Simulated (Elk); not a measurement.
# AgI: second-harmonic generation and kin

Wanted: χ(2) of AgI below and across the gap. The cell comes from an older database entry, whose edges can differ from later determinations, mostly by under a per cent.

Calculated with Elk 11.2.3 (patched build); DFT, PBE, all-electron APW+lo, Dirac cores, scalar-relativistic bands, independent-particle optical response without local fields.

The database entry behind the starting cell differs from later determinations by our own check (about 0.3 % short), so it need not match the best structure at ambient conditions.

### 1. Set-up

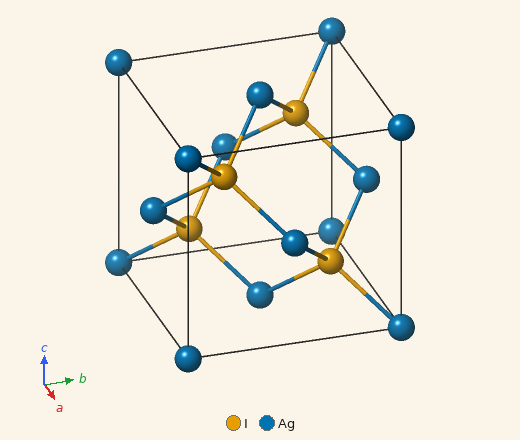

The cell as given, from a free direction (iodine orange, silver blue). This picture shows the conventional cell, with its axes. Bonds to atoms that aren't drawn are left out. Some periodic images of atoms are drawn too.

### 2. Ground state

First the ground state: is it a metal or has it a gap?

This step: DFT, PBE, all-electron APW+lo, Dirac cores, scalar-relativistic bands, ground state (Elk 11.2.3 (patched build)).

The input, elk.in:

```
tasks
  0
  120

xctype
  20

nempty
  14

lorbcnd
  .true.

rgkmax
  7.0

swidth
  0.0018375

maxscl
  100

epsengy
  1e-05

sppath
  './'

avec
  0.000000000000 6.116098602351 6.116098602351
  6.116098602351 0.000000000000 6.116098602351
  6.116098602351 6.116098602351 0.000000000000

atoms
  2
  'I.in'
  1
  0.750000000000 0.750000000000 0.750000000000   0.000 0.000 0.000
  'Ag.in'
  1
  0.000000000000 0.000000000000 0.000000000000   0.000 0.000 0.000

ngridk
  9 9 9
```

Launch:

```bash
> OMP_NUM_THREADS=4 elk
```

Numbers of over 12 decimals in the logs are rounded to 6 here.

Log:

```text
┌─────────────────────────┐
│ Elk code version 11.2.3 │
└─────────────────────────┘

All units are atomic (Hartree, Bohr, etc.)

┌─────────────────────────────────────────────────┐
│ Ground-state run starting from atomic densities │
└─────────────────────────────────────────────────┘

Lattice vectors :
   0.000000000       6.116098602       6.116098602
   6.116098602       0.000000000       6.116098602
   6.116098602       6.116098602       0.000000000

Reciprocal lattice vectors :
 -0.5136595823      0.5136595823      0.5136595823
[...]
interstitial                :    3.131035247
 muffin-tins (core leakage)
  species : 1 (I)
   atom 1                    :    50.96176168     (  0.1999055798E-03)
  species : 2 (Ag)
   atom 1                    :    45.90720308     ( -0.3322608286E-06)
 total in muffin-tins        :    96.86896475
 total calculated charge     :    99.99963879
 total charge                :    100.0000000
 error                       :   0.3612050117E-03

┌──────────────────────────────┐
│ Self-consistent loop stopped │
└──────────────────────────────┘

Warning : core states of species 1 leak from the muffin-tin :   0.1999055798E-03

Wrote STATE.OUT
[key lines of the parts left out:]
total energy                :     -12436.376156131
```

Run time: 16 s. Hardware: 4 threads of Arm Neoverse V2, shared host; peak memory 0.12 GiB; 56 s of CPU time.

Numbers from this step:

| Item | Value |
| --- | --- |
| total energy | -12436 Ha |
| Fermi energy | 3.131 eV |
| DOS at the Fermi level | 5.87e-7 states/eV/cell |
| gap on the k-mesh | 1.311 eV |
| direct gap on the mesh | 1.311 eV |

There is a gap, 1.31 eV on this mesh (points off the mesh can give less).

### 3. Independent particles

The spectrum is a sum over vertical transitions between filled and empty bands at the fixed density, so many empty bands are needed.

This step: DFT, PBE, all-electron APW+lo, Dirac cores, scalar-relativistic bands, independent-particle optical response without local fields (Elk 11.2.3 (patched build)).

Changes to elk.in since step 2:

```diff
@@ -1,4 +1,6 @@
 tasks
-  0
-  120
+  121
+
+optcomp
+  1 1
 
@@ -17,9 +19,7 @@
 swidth
-  0.0018375
+  0.0036749
 
-maxscl
-  100
-
-epsengy
-  1e-05
+wplot
+  400 100 0
+  0.0 0.80849
```

Launch:

```bash
> OMP_NUM_THREADS=4 elk
```

Log:

```text
┌─────────────────────────────────┐
│ Elk code version 11.2.3 started │
└─────────────────────────────────┘

Info(readinput): the functional depends on the density's gradient
 muffin-tin radial points multiplied by    2.00000
 (not where nrmtscf is given)

┌────────────────────┐
│ Current task : 121 │
└────────────────────┘

Info(findsymcrys): atomic basis shift (lattice) :
  0.2500000000      0.2500000000      0.2500000000
See GEOMETRY.OUT for new atomic positions

Info(dielectric):
 dielectric tensor written to EPSILON_ij.OUT
 optical conductivity written to SIGMA_ij.OUT
 for components
  i = 1, j = 1

┌──────────────────┐
│ Elk code stopped │
└──────────────────┘
```

It took 1.4 s on 4 threads; peak memory 0.04 GiB.

This step gave:

* electronic dielectric constant ε∞, mean over x, y and z (by symmetry where fewer were run): 5.707
* main peak of Im epsilon, first axis: 5.473 eV

The Im ε, E ∥ x has structure finer than the step of the table below, so its rows give means over 1 eV, whole bins alone (the curve runs from 0 to 21.9 eV). Peaks (eV: height): 1.9: 2.32, 3.3: 3.83, 3.8: 4.92, 4.7: 4.69, 5.5: 9.40, 6.7: 9.10, 7.8: 6.34.

Values under the direct gap are tails of Lorentzian lines. The Im ε, E ∥ x by photon energy; means over each step:

| photon energy (eV) | Im ε, E ∥ x |
| --- | --- |
| 1 | 0.308 |
| 2 | 1.10 |
| 3 | 2.31 |
| 4 | 3.34 |
| 5 | 5.08 |
| 6 | 6.52 |
| 7 | 7.35 |
| 8 | 4.59 |
| 9 | 2.39 |
| 10 | 2.19 |
| 11 | 1.42 |
| 12 | 0.996 |
| 13 | 0.858 |
| 14 | 0.918 |
| 15 | 1.10 |
| 16 | 0.799 |
| 17 | 0.647 |
| 18 | 0.518 |
| 19 | 0.518 |
| 20 | 0.433 |
| 21 | 0.397 |

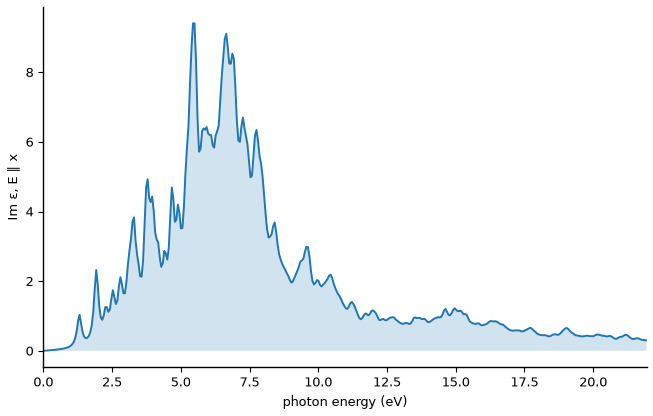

Im ε, E ∥ x, plotted against photon energy.

### 4. Second-harmonic generation

χ(2) couples two photons to one and vanishes in a crystal with a centre of inversion.

This step: DFT, PBE, all-electron APW+lo, Dirac cores, scalar-relativistic bands, independent-particle second-harmonic generation (Elk 11.2.3 (patched build)).

Changes to elk.in since step 3:

```diff
@@ -1,6 +1,6 @@
 tasks
-  121
+  125
 
 optcomp
-  1 1
+  1 2 3
 
@@ -19,7 +19,7 @@
 swidth
-  0.0036749
+  0.0018375
 
 wplot
-  400 100 0
-  0.0 0.80849
+  240 100 0
+  0.0 0.2205
```

Launch:

```bash
> OMP_NUM_THREADS=4 elk
```

Log:

```text
┌─────────────────────────────────┐
│ Elk code version 11.2.3 started │
└─────────────────────────────────┘

Info(readinput): the functional depends on the density's gradient
 muffin-tin radial points multiplied by    2.00000
 (not where nrmtscf is given)

┌────────────────────┐
│ Current task : 125 │
└────────────────────┘

Info(findsymcrys): atomic basis shift (lattice) :
  0.2500000000      0.2500000000      0.2500000000
See GEOMETRY.OUT for new atomic positions

Info(nonlinopt):
 Following the convention in Phys. Rev. B 48, 11705 (1993) and
 Phys. Rev. B 53, 10751 (1996), the second-order response
 functions χ_II(-2ω;ω,ω), η_II(-2ω;ω,ω) and i/2ω σ_II(-2ω;ω,ω)
 were written to the files CHI_II_2WWW_abc.OUT,
 ETA_II_2WWW_abc.OUT and SIGMA_II_2WWW_abc.OUT, respectively

 The total second-order response function χ(-2ω;ω,ω) was
 written to the file CHI_2WWW_abc.OUT

 This was done for Cartesian components :
  a = 1, b = 2, c = 3

┌──────────────────┐
│ Elk code stopped │
└──────────────────┘
```

Run time: 1.5 s. Hardware: 4 threads; peak memory 0.04 GiB; 6.5 s of CPU time.

Read-outs, printed or worked out from the files:

- largest chi(2) component at low energy: 22.52 pm/V
- largest chi(2) at a resonance: 450.7 pm/V

The |χ(2)(−2ω;ω,ω)|, xyz by pump photon energy:

| pump photon energy (eV) | \|χ(2)(−2ω;ω,ω)\|, xyz (pm/V) |
| --- | --- |
| 0.25 | 23.4 |
| 0.50 | 27.3 |
| 0.75 | 28.7 |
| 1.00 | 30.2 |
| 1.25 | 36.9 |
| 1.50 | 57.6 |
| 1.75 | 45.6 |
| 2.00 | 76.7 |
| 2.25 | 57.1 |
| 2.50 | 68.3 |
| 2.75 | 161 |
| 3.00 | 181 |
| 3.25 | 127 |
| 3.50 | 195 |
| 3.75 | 28.6 |
| 4.00 | 169 |
| 4.25 | 78.1 |
| 4.50 | 64.5 |
| 4.75 | 52.6 |
| 5.00 | 114 |
| 5.25 | 32.5 |
| 5.50 | 38.0 |
| 5.75 | 30.6 |

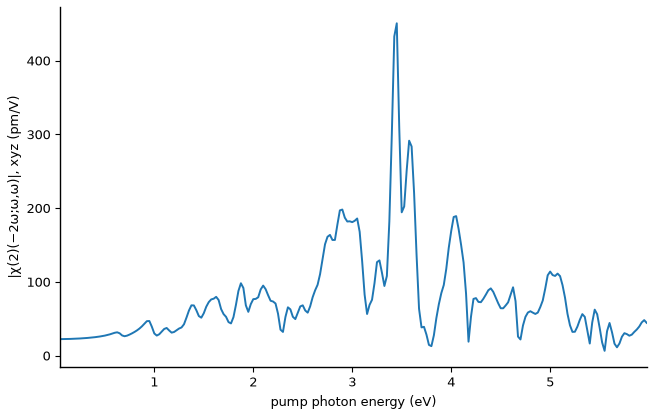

|χ(2)(−2ω;ω,ω)|, xyz against pump photon energy.

### 5. Results

* electronic dielectric constant ε∞, mean over x, y and z (by symmetry where fewer were run) (independent particles): 5.71
* main peak of Im epsilon, first axis: 5.47 eV
* largest chi(2) component at low energy (second-harmonic generation, xyz): 22.5 pm/V

What this shows: The largest component at low energy is 22.5 pm/V; the highest resonance of the components run reaches 451 pm/V on the program's fine grid, a height that hangs on mesh and broadening. Excitons and phonon-assisted transitions are missing, and so are local fields; PBE gaps are as a rule too small, which pulls the onset down and ε∞ up. Spin-orbit coupling is left out although heavy atoms are present. The sum runs over mesh points, so small or evenly spaced maxima can still be ripples of the mesh. These are independent-particle sums without local fields or excitons, and a gap that is too small makes χ(2) too large.

[Machine, clock and banner lines and Python warnings are left out of the logs.]

[Logs are printed without paths, hosts, clocks, repeated set-up lines and the standing remarks that a program may print on its own settings, such as how far it seeks lower states.]

[Hosts, paths, dates, database ids (printed as entryN), source tags and the programs' standing remarks are cut or masked in the printed files.]
